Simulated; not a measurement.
# CH₆AlFO₂Si: a spread of methods and bases

Aim: run CH₆AlFO₂Si under a spread of inputs, and see what each costs and gives.

Computed with an electronic-structure code, Gaussian basis. Level: the settings change from run to run.

### Step 1. The geometry

The geometry comes from an earlier relaxation with PBE0-D4 in a triple-zeta def2 set; it is a stationary point, not always the lowest conformer.

SMILES `C[O][Al]([F])[O][SiH3]`, 12 atoms, charge 0, spin multiplicity 1.

Atoms are counted from 1 here; the program's logs count them from 0.

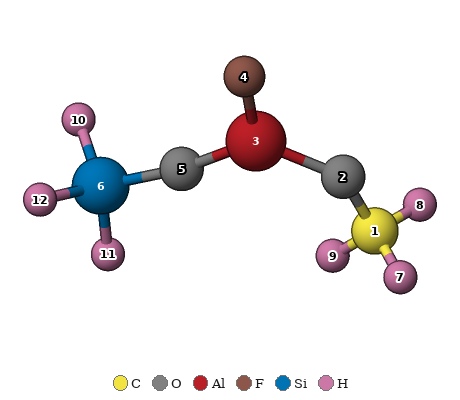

The geometry (carbon yellow, oxygen grey, aluminium red, fluorine brown, silicon blue, hydrogen pink); atoms are numbered from 1 in the order of the file.

### Step 2. PBEsol/aug-cc-pVDZ

This run has unrestricted orbitals, density fitting with def2-universal-jkfit.

in.yaml

```yaml
crystal:
  periodic: [false, false, false]
  atoms:
    - {symbol: C, position_ang: [-0.079876, 1.995927, 1.448321]}
    - {symbol: O, position_ang: [0.916690, 1.698029, 0.510868]}
    - {symbol: Al, position_ang: [1.185351, 0.441993, -0.553977]}
    - {symbol: F, position_ang: [2.524691, 0.507676, -1.495247]}
    - {symbol: O, position_ang: [0.143831, -0.855490, -0.682242]}
    - {symbol: Si, position_ang: [-0.692802, -2.210953, -1.008076]}
    - {symbol: H, position_ang: [-0.549658, 2.952414, 1.199743]}
    - {symbol: H, position_ang: [0.362278, 2.084811, 2.445229]}
    - {symbol: H, position_ang: [-0.862920, 1.229852, 1.487918]}
    - {symbol: H, position_ang: [0.037227, -3.396884, -0.488192]}
    - {symbol: H, position_ang: [-2.026729, -2.141603, -0.355532]}
    - {symbol: H, position_ang: [-0.881283, -2.361071, -2.474913]}
basis:
  gaussian: {orbitals: aug-cc-pVDZ, fitting: {mean_field: def2-universal-jkfit}}
magnetization: {spin_polarized: true, initial_magnetization: 0}
hamiltonian: {xc: {name: PBEsol}}
output: {forces: true}
```

The run is started by

```
> dft run in.yaml --threads 2 --pin off --events-out ev --progress --plain --max-ram 32768MiB --backend cpu
```

Log (excerpt; [...] marks lines left out):

```text
Functional definition: PBEsol
  name "PBEsol"
  cite "Perdew et al., Phys. Rev. Lett. 100, 136406 (2008) doi:10.1103/PhysRevLett.100.136406"
  cite "Perdew, Burke & Ernzerhof, Phys. Rev. Lett. 77, 3865 (1996) doi:10.1103/PhysRevLett.77.3865"
  parent pbesol
[...]
670 factors; integrals over basis functions are off by at most 3.4e-1 eV
[...]
mean field -22355.31713052 eV, -821.5427515683 hartree, gradient 7.8e-5 eV, S^2 0.000000; 0 other end points of the search recorded, 0 dependent functions left out
[...]
reference -22355.31722887 eV, -821.5427551827 hartree; 32, 32 occupied and 168, 168 virtual orbitals, 670 factors
Total energy: -22355.31722887 eV, -821.5427551827 hartree
Atom 0 at    -0.079876     1.995927     1.448321 Å, force     0.097216    -0.139822    -0.171113 eV/Å
Atom 1 at     0.916690     1.698029     0.510868 Å, force     0.187215     0.802559     0.416764 eV/Å
Atom 2 at     1.185351     0.441993    -0.553977 Å, force    -0.074508    -0.003890     0.052837 eV/Å
Atom 3 at     2.524691     0.507676    -1.495247 Å, force     0.932877     0.065929    -0.640844 eV/Å
Atom 4 at     0.143831    -0.855490    -0.682242 Å, force     0.201536     0.653812     0.307112 eV/Å
Atom 5 at    -0.692802    -2.210953    -1.008076 Å, force    -0.720317    -1.213649    -0.312427 eV/Å
Atom 6 at    -0.549658     2.952414     1.199743 Å, force    -0.235768     0.493212    -0.126775 eV/Å
Atom 7 at     0.362278     2.084811     2.445229 Å, force     0.231032     0.050537     0.511887 eV/Å
Atom 8 at    -0.862920     1.229852     1.487918 Å, force    -0.405397    -0.372407     0.037807 eV/Å
Atom 9 at     0.037227    -3.396884    -0.488192 Å, force     0.217294    -0.337143     0.156434 eV/Å
Atom 10 at    -2.026729    -2.141603    -0.355532 Å, force    -0.378184     0.036781     0.195259 eV/Å
Atom 11 at    -0.881283    -2.361071    -2.474913 Å, force    -0.052996    -0.035920    -0.426941 eV/Å
Dipole moment:    -0.343365    -0.005489     0.248802 e Å
```

Wall time 9.5 s (2 threads of AMD EPYC 7R13, shared host); peak memory 0.36 GiB.

Largest force 1.445 eV/Å, dipole 2.04 D, ⟨S²⟩ 0.000.

### Step 3. B2PLYP/aug-cc-pVTZ

Changes to in.yaml since step 2:

```diff
@@ -16,5 +16,4 @@
 basis:
-  gaussian: {orbitals: aug-cc-pVDZ, fitting: {mean_field: def2-universal-jkfit}}
-magnetization: {spin_polarized: true, initial_magnetization: 0}
-hamiltonian: {xc: {name: PBEsol}}
+  gaussian: {orbitals: aug-cc-pVTZ}
+hamiltonian: {xc: {name: B2PLYP}}
 output: {forces: true}
```

The run is started by

```
> dft run in.yaml --threads 2 --pin off --events-out ev --progress --plain --max-ram 32768MiB --backend cuda --devices 0, --max-vram 18GiB
```

Log (excerpt; [...] marks lines left out):

```text
Functional definition: B2PLYP
  name "B2PLYP"
  cite "Grimme, J. Chem. Phys. 124, 034108 (2006) doi:10.1063/1.2148954"
  cite "Becke, Phys. Rev. A 38, 3098 (1988) doi:10.1103/PhysRevA.38.3098"
  cite "Lee, Yang & Parr, Phys. Rev. B 37, 785 (1988) doi:10.1103/PhysRevB.37.785"
[...]
2437 factors; integrals over basis functions are off by at most 1.5e-3 eV
[...]
mean field -22409.04504142 eV, -823.5172158758 hartree, gradient 4.3e-6 eV, S^2 0.000000; 0 other end points of the search recorded, 0 dependent functions left out
14 core orbitals not correlated: weight in the atoms' cores, before any rotation towards them, 1.000 or more for the frozen orbitals, at most 0.000 for the correlated occupied ones
reference -22409.04528092 eV, -823.5172246773 hartree; 18, 18 occupied and 390, 390 virtual orbitals, 2437 factors
second order -36.46305203 eV of doubles, -0.00000000 eV of singles
[...]
Atom 2 at     1.185351     0.441993    -0.553977 Å, force    -0.087303    -0.034401     0.040194 eV/Å
Atom 3 at     2.524691     0.507676    -1.495247 Å, force     0.367917     0.019020    -0.257400 eV/Å
Atom 4 at     0.143831    -0.855490    -0.682242 Å, force     0.013179     0.070875     0.041005 eV/Å
Atom 5 at    -0.692802    -2.210953    -1.008076 Å, force    -0.273412    -0.431896    -0.098570 eV/Å
Atom 6 at    -0.549658     2.952414     1.199743 Å, force     0.054262    -0.106954     0.024325 eV/Å
Atom 7 at     0.362278     2.084811     2.445229 Å, force    -0.045061    -0.011088    -0.110677 eV/Å
Atom 8 at    -0.862920     1.229852     1.487918 Å, force     0.086740     0.073383    -0.012261 eV/Å
Atom 9 at     0.037227    -3.396884    -0.488192 Å, force    -0.055935     0.077924    -0.038075 eV/Å
Atom 10 at    -2.026729    -2.141603    -0.355532 Å, force     0.090628    -0.015069    -0.050347 eV/Å
Atom 11 at    -0.881283    -2.361071    -2.474913 Å, force     0.008862     0.005276     0.103309 eV/Å
Dipole moment:    -0.353287    -0.012074     0.251082 e Å
```

Run time: 11 s. Hardware: 1 × H100 (card shared with other runs) with 2 threads of AMD EPYC 7R13, shared host; peak host memory 2.7 GiB.

Largest force 0.537 eV/Å, dipole 2.08 D.

### Step 4. revPBE0/def2-mTZVP

Set apart from the defaults: multiplicity 3, restricted open-shell orbitals, atoms shaken by 0.03 Å, D3(BJ) with three-body dispersion.

in.yaml

```yaml
crystal:
  periodic: [false, false, false]
  atoms:
    - {symbol: C, position_ang: [-0.046839, 1.960736, 1.438675]}
    - {symbol: O, position_ang: [0.969470, 1.713734, 0.556847]}
    - {symbol: Al, position_ang: [1.263860, 0.443537, -0.548719]}
    - {symbol: F, position_ang: [2.579063, 0.492150, -1.464702]}
    - {symbol: O, position_ang: [0.125347, -0.860332, -0.694621]}
    - {symbol: Si, position_ang: [-0.736714, -2.188581, -0.974039]}
    - {symbol: H, position_ang: [-0.523825, 2.976083, 1.210861]}
    - {symbol: H, position_ang: [0.404537, 2.060721, 2.481480]}
    - {symbol: H, position_ang: [-0.859341, 1.209896, 1.475674]}
    - {symbol: H, position_ang: [-0.020309, -3.369947, -0.483380]}
    - {symbol: H, position_ang: [-2.056446, -2.130730, -0.323443]}
    - {symbol: H, position_ang: [-0.918104, -2.370753, -2.469214]}
basis:
  gaussian: {orbitals: def2-mTZVP}
magnetization: {spin_polarized: false, initial_magnetization: 2}
hamiltonian: {xc: {name: revPBE0}, dispersion: d3bjatm}
```

The run is started by

```
> dft run in.yaml --threads 2 --pin off --events-out ev --progress --plain --max-ram 32768MiB --backend cpu
```

Log (excerpt; [...] marks lines left out):

```text
Functional definition: revPBE0
  name "revPBE0"
  cite "Zhang & Yang, Phys. Rev. Lett. 80, 890 (1998) doi:10.1103/PhysRevLett.80.890"
  cite "Adamo & Barone, J. Chem. Phys. 110, 6158 (1999) doi:10.1063/1.478522"
  cite "Perdew, Burke & Ernzerhof, Phys. Rev. Lett. 77, 3865 (1996) doi:10.1103/PhysRevLett.77.3865"
[...]
1369 factors; their error is unknown
[...]
mean field -22416.09516429 eV, -823.7763031128 hartree, gradient 3.4e-6 eV, S^2 2.000000; 8 other end points of the search recorded, 0 dependent functions left out
reference -22416.09521571 eV, -823.7763050023 hartree; 33, 31 occupied and 115, 117 virtual orbitals, 1369 factors
Total energy: -22416.54668557 eV, -823.7928962138 hartree
```

Run time: 36 s. Hardware: 2 threads of AMD EPYC 7R13, shared host; peak memory 0.83 GiB.

### Step 5. B97M-V/cc-pVTZ-DK

This run has charge +1, multiplicity 2, restricted open-shell orbitals.

in.yaml

```yaml
crystal:
  periodic: [false, false, false]
  atoms:
    - {symbol: C, position_ang: [-0.079876, 1.995927, 1.448321]}
    - {symbol: O, position_ang: [0.916690, 1.698029, 0.510868]}
    - {symbol: Al, position_ang: [1.185351, 0.441993, -0.553977]}
    - {symbol: F, position_ang: [2.524691, 0.507676, -1.495247]}
    - {symbol: O, position_ang: [0.143831, -0.855490, -0.682242]}
    - {symbol: Si, position_ang: [-0.692802, -2.210953, -1.008076]}
    - {symbol: H, position_ang: [-0.549658, 2.952414, 1.199743]}
    - {symbol: H, position_ang: [0.362278, 2.084811, 2.445229]}
    - {symbol: H, position_ang: [-0.862920, 1.229852, 1.487918]}
    - {symbol: H, position_ang: [0.037227, -3.396884, -0.488192]}
    - {symbol: H, position_ang: [-2.026729, -2.141603, -0.355532]}
    - {symbol: H, position_ang: [-0.881283, -2.361071, -2.474913]}
basis:
  gaussian: {orbitals: cc-pVTZ-DK}
total_charge: 1
magnetization: {spin_polarized: false, initial_magnetization: 1}
hamiltonian: {xc: {name: B97M-V}}
output: {forces: true}
```

The run is started by

```
> dft run in.yaml --threads 2 --pin off --events-out ev --progress --plain --max-ram 32768MiB --backend cuda --devices 0, --max-vram 18GiB
```

Log (excerpt; [...] marks lines left out):

```text
Functional definition: B97M-V
  name "B97M-V"
  cite "Mardirossian & Head-Gordon, J. Chem. Phys. 142, 074111 (2015) doi:10.1063/1.4907719"
  cite "Becke, J. Chem. Phys. 107, 8554 (1997) doi:10.1063/1.475007"
  cite "Vydrov & Van Voorhis, J. Chem. Phys. 133, 244103 (2010) doi:10.1063/1.3521275"
  # Of w^i u^j: cxij and so on, Table III.
[...]
  gx(w, u) = cx00 + cx01*u + cx02*u^2 + (cx10 + cx11*u)*w
  gss(w, u) = css00 + css02*u^2 + css10*w + (css32*w^3 + css42*w^4)*u^2
  gos(w, u) = cos00 + cos01*u + cos03*u^3 + cos10*w + cos32*w^3*u^2
[...]
      + integral(e_c_pw_mod_opposite_spin*gos(b97_w_opposite, b97_u_opposite)) + vv10(b, c)
1544 factors; their error is unknown
[...]
mean field -22447.44694775 eV, -824.9284599039 hartree, gradient 3.9e-6 eV, S^2 0.750000; 8 other end points of the search recorded, 0 dependent functions left out
[...]
Atom 2 at     1.185351     0.441993    -0.553977 Å, force     1.375358    -1.030516    -1.730381 eV/Å
Atom 3 at     2.524691     0.507676    -1.495247 Å, force    -0.487568     0.068950     0.420126 eV/Å
Atom 4 at     0.143831    -0.855490    -0.682242 Å, force    -0.186603    -0.189689     0.237080 eV/Å
Atom 5 at    -0.692802    -2.210953    -1.008076 Å, force    -1.125170     0.392052    -0.139681 eV/Å
Atom 6 at    -0.549658     2.952414     1.199743 Å, force     0.348824     0.227995     0.095431 eV/Å
Atom 7 at     0.362278     2.084811     2.445229 Å, force     0.211423     0.339313    -0.058002 eV/Å
Atom 8 at    -0.862920     1.229852     1.487918 Å, force     0.315542     0.174037    -0.064002 eV/Å
Atom 9 at     0.037227    -3.396884    -0.488192 Å, force     0.346768    -0.273105     0.081571 eV/Å
Atom 10 at    -2.026729    -2.141603    -0.355532 Å, force     0.241075    -0.033596     0.123178 eV/Å
Atom 11 at    -0.881283    -2.361071    -2.474913 Å, force     0.315981    -0.091859    -0.126738 eV/Å
Dipole moment:    -0.715510     0.041792     0.640214 e Å
```

Wall time 24 s (1 × H100 (card shared with other runs) with 2 threads of AMD EPYC 7R13, shared host); peak host memory 1.1 GiB.

Largest force 2.439 eV/Å.

### Step 6. PBE/x2c-TZVPPall

Set apart from the defaults: high accuracy.

Changes to in.yaml since step 5:

```diff
@@ -16,6 +16,4 @@
 basis:
-  gaussian: {orbitals: cc-pVTZ-DK}
-total_charge: 1
-magnetization: {spin_polarized: false, initial_magnetization: 1}
-hamiltonian: {xc: {name: B97M-V}}
-output: {forces: true}
+  gaussian: {orbitals: x2c-TZVPPall}
+hamiltonian: {xc: {name: PBE}}
+accuracy: high
```

Same command.

Log:

```text
Functional definition: PBE
  name "PBE"
  cite "Perdew, Burke & Ernzerhof, Phys. Rev. Lett. 77, 3865 (1996) doi:10.1103/PhysRevLett.77.3865"
  parent pbe
  parameter kappa = 0.804
  parameter beta = 0.06672455060314922
  exchange = pbe_x(kappa = kappa, mu = beta*pi^2/3)
  correlation = pbe_c(beta = beta)
5109 factors; integrals over basis functions are off by at most 1.7e-8 eV
mean field evaluation 1: about -22430.2744 eV, gradient 1.0e2 eV
mean field evaluation 2: about -22349.0698 eV, gradient 2.2e2 eV
mean field evaluation 4: about -22447.0557 eV, gradient 2.4e1 eV
mean field evaluation 8: about -22447.8860 eV, gradient 6.1e-1 eV
mean field evaluation 16: about -22447.8794 eV, gradient 1.3e-4 eV
mean field -22447.87941919 eV, -824.9443529359 hartree, gradient 3.4e-8 eV, S^2 0.000000; 0 other end points of the search recorded, 0 dependent functions left out
reference -22447.87942451 eV, -824.9443531317 hartree; 32, 32 occupied and 260, 260 virtual orbitals, 5109 factors
Total energy: -22447.87942451 eV, -824.9443531317 hartree
Relativity: scalar
```

Wall time 17 s (1 × H100 (card shared with other runs) with 2 threads of AMD EPYC 7R13, shared host); peak host memory 1.3 GiB.

### Step 7. B97M-V/x2c-TZVPPall

Options: coordinates scaled by 0.92, the search for lower states set to off.

in.yaml

```yaml
crystal:
  periodic: [false, false, false]
  atoms:
    - {symbol: C, position_ang: [-0.073486, 1.836252, 1.332455]}
    - {symbol: O, position_ang: [0.843354, 1.562187, 0.469998]}
    - {symbol: Al, position_ang: [1.090523, 0.406634, -0.509659]}
    - {symbol: F, position_ang: [2.322716, 0.467062, -1.375627]}
    - {symbol: O, position_ang: [0.132324, -0.787051, -0.627663]}
    - {symbol: Si, position_ang: [-0.637378, -2.034077, -0.927430]}
    - {symbol: H, position_ang: [-0.505686, 2.716221, 1.103763]}
    - {symbol: H, position_ang: [0.333296, 1.918026, 2.249610]}
    - {symbol: H, position_ang: [-0.793887, 1.131463, 1.368884]}
    - {symbol: H, position_ang: [0.034249, -3.125133, -0.449136]}
    - {symbol: H, position_ang: [-1.864590, -1.970275, -0.327089]}
    - {symbol: H, position_ang: [-0.810780, -2.172186, -2.276920]}
basis:
  gaussian: {orbitals: x2c-TZVPPall}
hamiltonian: {xc: {name: B97M-V}}
scf: {lower_state_search: off}
output: {forces: true}
```

The command is unchanged.

Log (excerpt; [...] marks lines left out):

```text
Functional definition: B97M-V
  name "B97M-V"
  cite "Mardirossian & Head-Gordon, J. Chem. Phys. 142, 074111 (2015) doi:10.1063/1.4907719"
  cite "Becke, J. Chem. Phys. 107, 8554 (1997) doi:10.1063/1.475007"
  cite "Vydrov & Van Voorhis, J. Chem. Phys. 133, 244103 (2010) doi:10.1063/1.3521275"
  # Of w^i u^j: cxij and so on, Table III.
[...]
  gx(w, u) = cx00 + cx01*u + cx02*u^2 + (cx10 + cx11*u)*w
  gss(w, u) = css00 + css02*u^2 + css10*w + (css32*w^3 + css42*w^4)*u^2
  gos(w, u) = cos00 + cos01*u + cos03*u^3 + cos10*w + cos32*w^3*u^2
[...]
      + integral(e_c_pw_mod_opposite_spin*gos(b97_w_opposite, b97_u_opposite)) + vv10(b, c)
[...]
1561 factors; their error is unknown
[...]
mean field -22455.68107815 eV, -825.2310586147 hartree, gradient 6.4e-6 eV, S^2 0.000000; 0 other end points of the search recorded, 0 dependent functions left out
[...]
Atom 4 at     0.132324    -0.787051    -0.627663 Å, force    -0.417592     0.598714     0.745900 eV/Å
Atom 5 at    -0.637378    -2.034077    -0.927430 Å, force    -1.785434    -2.786647    -0.625868 eV/Å
Atom 6 at    -0.505686     2.716221     1.103763 Å, force    -1.775522     3.156118    -0.520328 eV/Å
Atom 7 at     0.333296     1.918026     2.249610 Å, force     1.138447     0.386992     3.458449 eV/Å
Atom 8 at    -0.793887     1.131463     1.368884 Å, force    -2.724085    -2.412424     0.313773 eV/Å
Atom 9 at     0.034249    -3.125133    -0.449136 Å, force     1.213636    -2.189932     0.883927 eV/Å
Atom 10 at    -1.864590    -1.970275    -0.327089 Å, force    -2.419728    -0.012886     1.108909 eV/Å
Atom 11 at    -0.810780    -2.172186    -2.276920 Å, force    -0.395719    -0.369819    -2.597824 eV/Å
Dipole moment:    -0.211715     0.080260     0.210888 e Å
Checks for a lower state left out: stability, starts, cluster_reference, orbital_swaps, neighbouring_geometries, increment
```

Wall time 5.5 s (1 × H100 (card shared with other runs) with 2 threads of AMD EPYC 7R13, shared host); peak host memory 0.87 GiB.

Largest force 5.767 eV/Å, dipole 1.49 D.

### Step 8. PBE-QIDH/x2c-TZVPPall

in.yaml

```yaml
crystal:
  periodic: [false, false, false]
  atoms:
    - {symbol: C, position_ang: [-0.079876, 1.995927, 1.448321]}
    - {symbol: O, position_ang: [0.916690, 1.698029, 0.510868]}
    - {symbol: Al, position_ang: [1.185351, 0.441993, -0.553977]}
    - {symbol: F, position_ang: [2.524691, 0.507676, -1.495247]}
    - {symbol: O, position_ang: [0.143831, -0.855490, -0.682242]}
    - {symbol: Si, position_ang: [-0.692802, -2.210953, -1.008076]}
    - {symbol: H, position_ang: [-0.549658, 2.952414, 1.199743]}
    - {symbol: H, position_ang: [0.362278, 2.084811, 2.445229]}
    - {symbol: H, position_ang: [-0.862920, 1.229852, 1.487918]}
    - {symbol: H, position_ang: [0.037227, -3.396884, -0.488192]}
    - {symbol: H, position_ang: [-2.026729, -2.141603, -0.355532]}
    - {symbol: H, position_ang: [-0.881283, -2.361071, -2.474913]}
basis:
  gaussian: {orbitals: x2c-TZVPPall}
hamiltonian: {xc: {name: PBE-QIDH}}
output: {forces: true}
```

Launched as before.

Log (excerpt; [...] marks lines left out):

```text
Functional definition: PBE-QIDH
  name "PBE-QIDH"
  cite "Brémond, Sancho-García, Pérez-Jiménez & Adamo, J. Chem. Phys. 141, 031101 (2014) doi:10.1063/1.4890314"
  cite "Perdew, Burke & Ernzerhof, Phys. Rev. Lett. 77, 3865 (1996) doi:10.1103/PhysRevLett.77.3865"
[...]
1741 factors; integrals over basis functions are off by at most 1.0e-3 eV
[...]
mean field -22432.72325387 eV, -824.3873741337 hartree, gradient 3.2e-6 eV, S^2 0.000000; 0 other end points of the search recorded, 0 dependent functions left out
14 core orbitals not correlated: weight in the atoms' cores, before any rotation towards them, 1.000 or more for the frozen orbitals, at most 0.000 for the correlated occupied ones
reference -22432.72327103 eV, -824.3873747643 hartree; 18, 18 occupied and 260, 260 virtual orbitals, 1741 factors
second order -33.12609039 eV of doubles, -0.00000000 eV of singles
[...]
Atom 2 at     1.185351     0.441993    -0.553977 Å, force     0.039928     0.020095    -0.015581 eV/Å
Atom 3 at     2.524691     0.507676    -1.495247 Å, force    -0.183040    -0.009966     0.128468 eV/Å
Atom 4 at     0.143831    -0.855490    -0.682242 Å, force    -0.027894    -0.079458    -0.036953 eV/Å
Atom 5 at    -0.692802    -2.210953    -1.008076 Å, force     0.023517     0.033012     0.007609 eV/Å
Atom 6 at    -0.549658     2.952414     1.199743 Å, force     0.105669    -0.201295     0.040165 eV/Å
Atom 7 at     0.362278     2.084811     2.445229 Å, force    -0.080031    -0.023346    -0.212788 eV/Å
Atom 8 at    -0.862920     1.229852     1.487918 Å, force     0.167341     0.143849    -0.022149 eV/Å
Atom 9 at     0.037227    -3.396884    -0.488192 Å, force    -0.093753     0.152647    -0.066732 eV/Å
Atom 10 at    -2.026729    -2.141603    -0.355532 Å, force     0.171434    -0.009593    -0.084572 eV/Å
Atom 11 at    -0.881283    -2.361071    -2.474913 Å, force     0.024205     0.020501     0.189146 eV/Å
Dipole moment:    -0.351314    -0.005660     0.253584 e Å
```

Run time: 14 s. Hardware: 1 × H100 (card shared with other runs) with 2 threads of AMD EPYC 7R13, shared host; peak host memory 1.4 GiB.

Largest force 0.231 eV/Å, dipole 2.08 D.

[end of part 1 of 2]
